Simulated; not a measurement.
## Run report: Al6HO7, geometry relaxation (part 1 of 4)

The run: geometry relaxation of Al6HO7 (slab, 14 atoms in the cell). Method and program: DFT PBE, scalar-relativistic, plane waves, PAW, spin-polarised.

The structure derives from an entry of the Crystallography Open Database. The input holds or restrains some coordinates. Forces given for the steps count only the free coordinates.

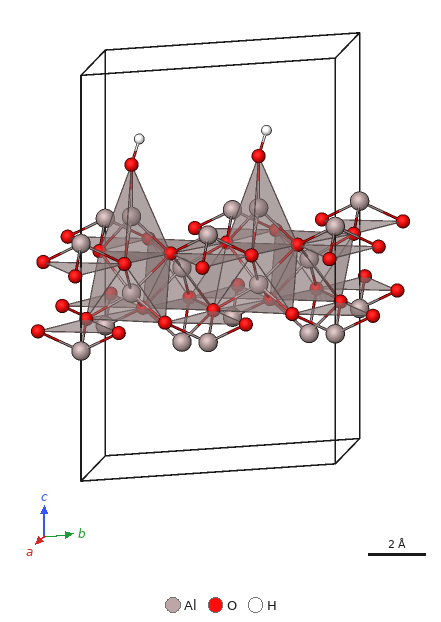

Figure 1. The starting structure (polyhedral view of the 1 × 2 repeat of the cell, with the vacuum cut short, seen slightly off an axis; polyhedra are completed across the faces of the cell). An atom can appear more than once, as a periodic image.

Key numbers:

```tsv
quantity	value
outcome	converged under the restraints of the input
electrons treated	61
free energy	−7224.0547 eV
work function, top face	2.16 eV
work function, bottom face	4.91 eV
Fermi energy	0.306 eV
gap on the k-point mesh	none (metallic)
net moment of the cell	0.00 μB
integrated absolute moment	0.00 μB
final volume	495.60 Å³
work function (upper face)	2.16 eV
largest force (length of the vector) at the end, held atoms and coordinates included	1.224 eV/Å
hardware	4 threads of AMD EPYC (Zen 3), 189 GiB of memory available, shared host
wall time	35 min (CPU time 2.1 h)
peak memory	1.4 GiB
```

Remarks:

Warnings of the run: some starting moments were not kept; the exchange-correlation potential is rough where the density is thin.

Input:
```yaml
crystal:
  lattice:
    - [4.8087094082, 0.0, 0.0]
    - [-2.4043547041, 4.1644645069, 0.0]
    - [0.0, 0.0, 24.748257291]
  atoms:
    - { symbol: Al, position: [0.3333333333, 0.6666666667, 0.3434585272] }
    - { symbol: Al, position: [0.0, 0.0, 0.3634097857] }
    - { symbol: O, position: [0.3333333333, 0.3604951511, 0.3976241206] }
    - { symbol: O, position: [0.6395048489, 0.9728381822, 0.3976241206] }
    - { symbol: O, position: [0.0271618178, 0.6666666667, 0.3976241206] }
    - { symbol: Al, position: [0.6666666667, 0.3333333333, 0.4318384556] }
    - { symbol: Al, position: [0.3333333333, 0.6666666667, 0.4525380095] }
    - { symbol: O, position: [0.6629487734, 0.6394705534, 0.4860465797] }
    - { symbol: O, position: [0.3605294466, 0.0234782201, 0.4860465797] }
    - { symbol: O, position: [0.9765217799, 0.3370512266, 0.4860465797] }
    - { symbol: Al, position: [0.0, 0.0, 0.5208823206] }
    - { symbol: Al, position: [0.6666666667, 0.3333333333, 0.544113015] }
    - { symbol: O, position: [0.6666666667, 0.3333333333, 0.6200779598], spin: 1.0 }
    - { symbol: H, position: [0.6240495321, 0.3865710397, 0.6556360191] }
basis:
  ecutwfc: 420
kpoints:
  mp_grid: { grid: [6, 6, 1] }
hamiltonian:
  xc: pbe
scf:
  occupations: { method: gaussian, width: 0.05 }
output:
  forces: true
  eigenvalues: true
  populations: true
  write_density: true
  write_potential: true
  elf: true
  volumetric_format: npy
magnetization:
  spin_polarized: true
relax:
  adjacent_minimum: "off"
  f_tol: 0.03
  max_steps: 70
  constraints: [{ sites: [0, 1, 2, 3, 4, 5] }]
efield:
  axis: 3
  dipole_correction: true
```

Command:
```bash
dft run input.yaml --threads 4 --pin off --max-ram 10240MiB --backend cpu --events-out ev --progress --plain --runs-dir out
```

Output:
```
Engine: dft, x86_64-unknown-linux-gnu
Pseudopotentials: kind: paw
Pseudopotential: Al, paw, valence charge 3, recommended cutoff 420 eV (normal), Al.paw
Pseudopotential: O, paw, valence charge 6, recommended cutoff 420 eV (normal), O.paw
Pseudopotential: H, paw, valence charge 1, recommended cutoff 420 eV (normal), H.paw
Functional definition: PBE
  parameter kappa = 0.804
  parameter beta = 0.06672455060314922
  exchange = pbe_x(kappa = kappa, mu = beta*pi^2/3)
  correlation = pbe_c(beta = beta)
Crystal: 14 atoms, lattice volume = 495.601 Å³
Basis set: ecut = 420 eV, 9563 PW (Γ), exchange–correlation on 72×72×360 points (8 copies of the dense FFT grid, shifted against one another)
Bands: 45, of which v1, the nominal top of the filled ones, is band 31 counted from 1 (30 counted from 0)
Symmetry: 1 space group operations
k-points: 20 of 36 (time reversal used)
Non-local potential: Al, projectors of the file, l = 0: 2, l = 1: 2, l = 2: 1
Non-local potential: O, projectors of the file, l = 0: 2, l = 1: 2, l = 2: 1
Non-local potential: H, projectors of the file, l = 0: 2, l = 1: 1
PAW form: soft (Blöchl's): semilocal exchange-correlation on the pseudo side does not see the compensation charge
PAW one-centre angular grid: Al, 110 points (default); XC on 64 Gauss nodes
PAW one-centre angular grid: O, 110 points (default); XC on 64 Gauss nodes
PAW one-centre angular grid: H, 110 points (default); XC on 64 Gauss nodes
Initial density: superposition of atomic densities (neutral atoms: chi_scale 0, normalization atom)
Starting moments: Σ|m| = 1 μB on 1 of 14 sites
Initial wavefunctions: pseudopotential atomic-orbital guess
Functional: x = pbe(κ = 0.804, μ = 0.2195149727645171), c = pbe(β = 0.06672455060314922)
SCF iter   1: F=—  HF=-7233.348463 eV  |F-HF|=—  |Δ(HF+E_count)|=         —  Δρ=4.98e-2 (↑4.03e-2 ↓4.98e-2)  dr2=3.94e1  dr2_m=7.01e-1  M=0.053 μB ∫|m|=0.192 μB  β_m=0.30  ethr=3.10e-3  p=0.000 e·Å  D=7.64e-7 V/Å  ΔV_dip=-0.00 eV  dr2_dipole=6.73e-2  V_vac-E_F(+/−)=5.90/5.90 eV  ⟨swp⟩=9.4  Hψ=10082  notcnv=0  defer=99
efield: sawtooth ramp at fractional position 0.9495 (placed from the atoms, in the widest stretch of the axis that holds none; the zero of the levels goes with the place), width 0.1000; the density the first Hamiltonian is built on has a dipole p = 0.000 e·Å; the dipole correction subtracts the counter field D = 7.64e-7 V/Å, which shifts the + side's vacuum level by -0.00 eV against the − side's; the planar-averaged density in the ramp window peaks in size at 1.9e-6 e/Å³
preconditioner: auto → Resta (q_TF=auto, 1.924 Å⁻¹)  ε∞=1.8  [insulator: Δε(μ)=0.074 eV  Ē_g=12.677 eV  σ=0.050 eV  W_gap=0.56  n_scr=68 (ndim 8)  ℏωp=11.4 eV  f_vac=0.595  D(μ)=1.06/eV (n_scr^D=4)  ε∞_Penn≈1.8  vacuum switching on, ρ_ref=1.2e-2 e/Å³]
spin=Collinear: Resta preconditioning applied to the charge; magnetization (m = ρ↑ − ρ↓) channel mixes plain (no charge-response kernel on spin).
SCF iter   2: F=—  HF=-7223.015383 eV  |F-HF|=—  |Δ(HF+E_count)|=    1.03e1  Δρ=1.72e-2 (↑1.53e-2 ↓1.72e-2)  dr2=4.05e0  dr2_m=3.42e-1  M=0.000 μB ∫|m|=0.194 μB  β_m=0.30  ethr=3.10e-3  p=-0.096 e·Å  D=-3.52e-2 V/Å  ΔV_dip=0.87 eV  dr2_dipole=1.47e-2  V_vac-E_F(+/−)=5.84/4.97 eV  ⟨swp⟩=3.7  Hψ=4713  notcnv=0  defer=380  κ⁻¹=1.0e0(r=1)
SCF iter   3: F=—  HF=-7222.224539 eV  |F-HF|=—  |Δ(HF+E_count)|=   7.91e-1  Δρ=1.20e-2 (↑1.20e-2 ↓1.00e-2)  dr2=8.14e-1  dr2_m=1.83e-1  M=0.000 μB ∫|m|=0.170 μB  β_m=0.30  ethr=3.10e-3  p=-0.020 e·Å  D=-7.31e-3 V/Å  ΔV_dip=0.18 eV  dr2_dipole=5.58e-3  V_vac-E_F(+/−)=5.03/4.85 eV  ⟨swp⟩=2.3  Hψ=3253  notcnv=0  defer=384  κ⁻¹=1.1e-2(r=2)
SCF iter   4: F=—  HF=-7222.127854 eV  |F-HF|=—  |Δ(HF+E_count)|=   9.67e-2  Δρ=6.01e-3 (↑4.85e-3 ↓6.01e-3)  dr2=1.18e-1  dr2_m=1.02e-1  M=0.000 μB ∫|m|=0.135 μB  β_m=0.30  ethr=1.34e-3  p=0.070 e·Å  D=2.55e-2 V/Å  ΔV_dip=-0.63 eV  dr2_dipole=5.34e-4  V_vac-E_F(+/−)=4.35/4.98 eV  ⟨swp⟩=2.5  Hψ=3067  notcnv=0  defer=373  κ⁻¹=2.1e-3(r=3)
SCF iter   5: F=—  HF=-7222.138988 eV  |F-HF|=—  |Δ(HF+E_count)|=   1.11e-2  Δρ=4.00e-3 (↑4.00e-3 ↓3.22e-3)  dr2=8.84e-3  dr2_m=5.70e-2  M=0.000 μB ∫|m|=0.112 μB  β_m=0.30  ethr=1.93e-4  p=0.080 e·Å  D=2.92e-2 V/Å  ΔV_dip=-0.72 eV  dr2_dipole=4.37e-5  V_vac-E_F(+/−)=4.23/4.95 eV  ⟨swp⟩=2.6  Hψ=2535  notcnv=0  defer=374  κ⁻¹=1.3e-3(r=4)
SCF iter   6: F=—  HF=-7222.150060 eV  |F-HF|=—  |Δ(HF+E_count)|=   1.11e-2  Δρ=2.76e-3 (↑2.74e-3 ↓2.76e-3)  dr2=1.62e-3  dr2_m=3.37e-2  M=-0.000 μB ∫|m|=0.088 μB  β_m=0.30  ethr=1.45e-5  p=0.084 e·Å  D=3.07e-2 V/Å  ΔV_dip=-0.76 eV  dr2_dipole=3.33e-7  V_vac-E_F(+/−)=4.19/4.95 eV  ⟨swp⟩=2.2  Hψ=3132  notcnv=0  defer=374  κ⁻¹=3.0e-5(r=5)
SCF iter   7: F=—  HF=-7222.157171 eV  |F-HF|=—  |Δ(HF+E_count)|=   7.11e-3  Δρ=2.13e-3 (↑2.08e-3 ↓2.13e-3)  dr2=2.47e-4  dr2_m=2.00e-2  M=-0.000 μB ∫|m|=0.071 μB  β_m=0.30  ethr=2.66e-6  p=0.083 e·Å  D=3.05e-2 V/Å  ΔV_dip=-0.75 eV  dr2_dipole=1.31e-6  V_vac-E_F(+/−)=4.17/4.93 eV  ⟨swp⟩=2.1  Hψ=2481  notcnv=0  defer=374
Mixer restart at iter 7: flushing history
spin-set hold released at iteration 7 (site moments contracting): the magnetisation degrees of freedom join the quasi-Newton model from the next iteration; the mixer history was flushed
SCF iter   8: F=—  HF=-7222.160885 eV  |F-HF|=—  |Δ(HF+E_count)|=   3.71e-3  Δρ=1.63e-3 (↑1.61e-3 ↓1.63e-3)  dr2=1.15e-4  dr2_m=1.19e-2  M=-0.000 μB ∫|m|=0.058 μB  β_m=0.30  ethr=4.04e-7  p=0.084 e·Å  D=3.06e-2 V/Å  ΔV_dip=-0.76 eV  dr2_dipole=1.12e-10  V_vac-E_F(+/−)=4.17/4.93 eV  ⟨swp⟩=3.0  Hψ=2851  notcnv=0  defer=374  κ⁻¹=1.0e0(r=1)
density mixer auto → broyden: gapped, with many states about μ (density of states about μ 0.35 of a free-electron gas's, 68 screened modes)
SCF iter   9: F=—  HF=-7222.166323 eV  |F-HF|=—  |Δ(HF+E_count)|=   5.44e-3  Δρ=1.62e-4 (↑1.62e-4 ↓1.41e-4)  dr2=2.12e-5  dr2_m=9.77e-5  M=-0.000 μB ∫|m|=0.013 μB  β_m=0.30  ethr=1.88e-7  p=0.084 e·Å  D=3.05e-2 V/Å  ΔV_dip=-0.75 eV  dr2_dipole=6.78e-7  V_vac-E_F(+/−)=4.17/4.92 eV  ⟨swp⟩=4.0  Hψ=4285  notcnv=0  defer=374  κ⁻¹=9.3e-4(r=2)
SCF iter  10: F=—  HF=-7222.166434 eV  |F-HF|=—  |Δ(HF+E_count)|=   1.11e-4  Δρ=8.75e-5 (↑8.75e-5 ↓8.52e-5)  dr2=2.69e-6  dr2_m=3.28e-5  M=-0.000 μB ∫|m|=0.008 μB  β_m=0.32  ethr=3.47e-8  p=0.083 e·Å  D=3.03e-2 V/Å  ΔV_dip=-0.75 eV  dr2_dipole=1.69e-8  V_vac-E_F(+/−)=4.17/4.92 eV  ⟨swp⟩=30.5  Hψ=25258  notcnv=0  κ⁻¹=1.7e-4(r=3)
SCF iter  11: F=—  HF=-7222.166502 eV  |F-HF|=—  |Δ(HF+E_count)|=   6.80e-5  Δρ=2.86e-5 (↑2.86e-5 ↓2.04e-5)  dr2=1.37e-6  dr2_m=2.44e-6  M=-0.000 μB ∫|m|=0.004 μB  β_m=0.45  ethr=4.41e-9  p=0.083 e·Å  D=3.03e-2 V/Å  ΔV_dip=-0.75 eV  dr2_dipole=2.55e-8  V_vac-E_F(+/−)=4.17/4.92 eV  ⟨swp⟩=21.0  Hψ=18382  notcnv=0  κ⁻¹=6.8e-5(r=4)
SCF iter  12: F=—  HF=-7222.166507 eV  |F-HF|=—  |Δ(HF+E_count)|=   4.84e-6  Δρ=1.01e-5 (↑1.01e-5 ↓9.75e-6)  dr2=3.22e-7  dr2_m=4.05e-7  M=-0.000 μB ∫|m|=0.003 μB  β_m=0.30  ethr=2.24e-9  p=0.083 e·Å  D=3.04e-2 V/Å  ΔV_dip=-0.75 eV  dr2_dipole=1.35e-10  V_vac-E_F(+/−)=4.17/4.92 eV  ⟨swp⟩=16.2  Hψ=15670  notcnv=0  κ⁻¹=2.3e-5(r=5)
SCF iter  13: F=—  HF=-7222.166508 eV  |F-HF|=—  |Δ(HF+E_count)|=   1.30e-6  Δρ=5.31e-6 (↑5.31e-6 ↓4.82e-6)  dr2=4.50e-8  dr2_m=1.03e-7  M=-0.000 μB ∫|m|=0.002 μB  β_m=0.30  ethr=5.28e-10  p=0.083 e·Å  D=3.04e-2 V/Å  ΔV_dip=-0.75 eV  dr2_dipole=8.53e-10  V_vac-E_F(+/−)=4.17/4.92 eV  ⟨swp⟩=13.0  Hψ=14179  notcnv=0  κ⁻¹=1.6e-6(r=6)
SCF iter  14: F=—  HF=-7222.166509 eV  |F-HF|=—  |Δ(HF+E_count)|=   2.83e-7  Δρ=3.83e-6 (↑3.83e-6 ↓3.69e-6)  dr2=8.60e-9  dr2_m=6.30e-8  M=-0.000 μB ∫|m|=0.002 μB  β_m=0.73  ethr=7.38e-11  p=0.083 e·Å  D=3.04e-2 V/Å  ΔV_dip=-0.75 eV  dr2_dipole=8.15e-11  V_vac-E_F(+/−)=4.17/4.92 eV  ⟨swp⟩=11.5  Hψ=12444  notcnv=0  κ⁻¹=3.8e-7(r=7)
SCF iter  15: F=-7222.166509 eV  HF=-7222.166509 eV  |F-HF|=3.26e-8  |Δ(HF+E_count)|=   4.79e-7  Δρ=1.53e-6 (↑1.53e-6 ↓1.50e-6)  dr2=2.24e-9  dr2_m=9.87e-9  M=-0.000 μB ∫|m|=0.001 μB  ethr=1.41e-11  p=0.083 e·Å  D=3.04e-2 V/Å  ΔV_dip=-0.75 eV  dr2_dipole=5.22e-12  V_vac-E_F(+/−)=4.17/4.92 eV  ⟨swp⟩=13.2  Hψ=13691  notcnv=0
WARN: the starting moments were not kept: the SCF closed with an absolute magnetisation of 7.6e-4 μB, where they sum to 1 μB in size (1 site). That is at most 0.1 of that sum. Measured as dr2_m measures the in/out step, that magnetisation stands 4.5e-8 eV from none, at or under the dr2_threshold of 2.3e-5 eV: it is no larger than a step whose dr2_m would equal this threshold. The system may hold no moment; this SCF shows only that its start led to no more than that. To try another start: raise the starting moments (crystal.atoms[].spin, magnetization.per_species, magnetization.initial_magnetization, or on a non-collinear deck that types none of these the spinor_matrix: blocks that start its atoms; where the total moment is fixed, keep their sum and leave initial_magnetization as it is; typed ones take the place of any that the run laid by itself, positive ones on a crystal's lanthanoids without a Hubbard term where scf.initial_density.shell_occupations: [] is typed) or, if the notice of its spin-set hold's release reads "site moments contracting" or "site moments show no strong build", lengthen the hold (scf.mixing.spin_hold: { on: { confirm: 4 } }). Each may lead to a state that holds a moment. A second SCF, from the converged charge density, with the starting moments and any scf.initial_density.shell_occupations laid on it anew, would have followed, and was not run: the deck does not ask for one (magnetization.retry_lost_moments is false, the default). To let it run, set magnetization.retry_lost_moments: true and run the deck again, where that key's refused combinations let it; where memory then withholds it, that run's warning says so.
SCF 1 converged in 15 iterations: F = -7222.166509 eV  dr2 = 2.24e-9
  greatest PAW one-centre occupation: 0.864 electrons in one spin orbital (limit 2), on the O atom at site 9 (counted from 0), in its partial waves of l = 0
relax step   1: F+E_penalty+E_count = -7222.16650906 eV  Δ(F+E_penalty+E_count) = +0.000e0 eV  max|allowed force component| = 3.098e0 eV/Å  Δτ_max = 0.0000 Å  (15 SCF iters, dr2 threshold 2.25e-5 eV, accepted)
Initial density: handed on by an earlier stage of this run
Starting moments: Σ|m| = 1 μB on 1 of 14 sites; this step starts from the density that it was given
Initial wavefunctions: those handed on with the density
iter 1 solved again at ethr=3.91e-4 eV; its pass at ethr=3.10e-3 eV (dr2=2.39e-1 eV) is discarded
```
